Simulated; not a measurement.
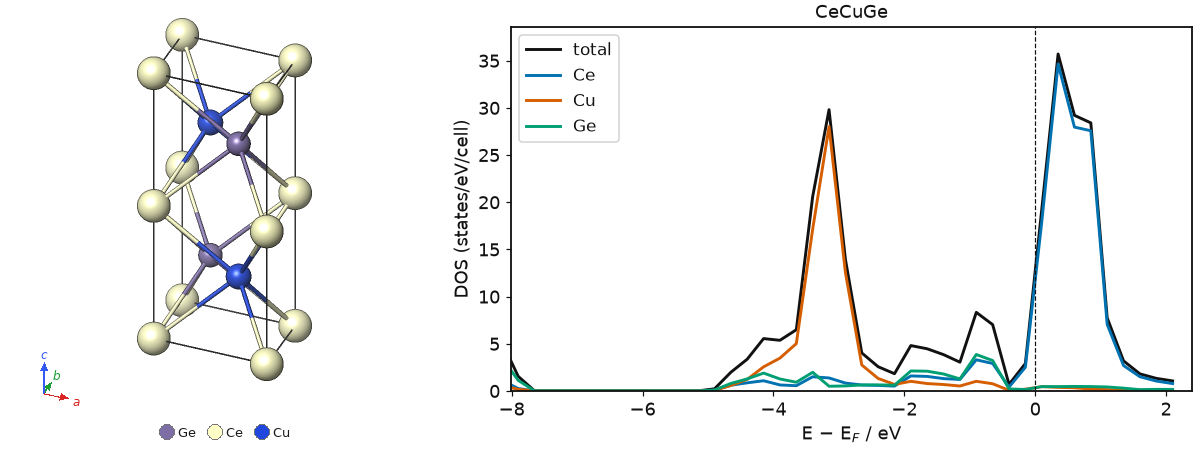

Density of states, beside the structure. Energies are counted from the Fermi level. The partial curves are projected on Löwdin-orthogonalised atomic shells.

System: CeCuGe, space group P6_3/mmc (No. 194), 6 atoms in the cell, a database entry, rescaled.

```xyz
6
Lattice="4.3035 0.0000 0.0000 -2.1518 3.7270 0.0000 0.0000 0.0000 7.9122" Properties=species:S:1:pos:R:3 pbc="T T T"
Ge   -0.0002    2.4848    1.9780
Ge    2.1515    1.2422    5.9341
Ce    0.0000    0.0000    0.0000
Ce    0.0000    0.0000    3.9561
Cu   -0.0002    2.4848    5.9341
Cu    2.1515    1.2422    1.9780
```

Computed with an electronic-structure code: DFT with PBE, PAW plane waves, spin-polarised, 6×6×3 k mesh, 420 eV cutoff.

### Metal or insulator, and how many states lie at the Fermi level?

It is a metal. The density of states at the Fermi level isn't well fixed here: it changes fast, and within 0.3 eV it runs from 1.6 to 32 per eV and cell.

The run may have settled in a state above the lowest, so this need not be the ground state.

The run behind this (6 atoms in its input) took 3 min on one thread (processor not recorded). The program was a development build.
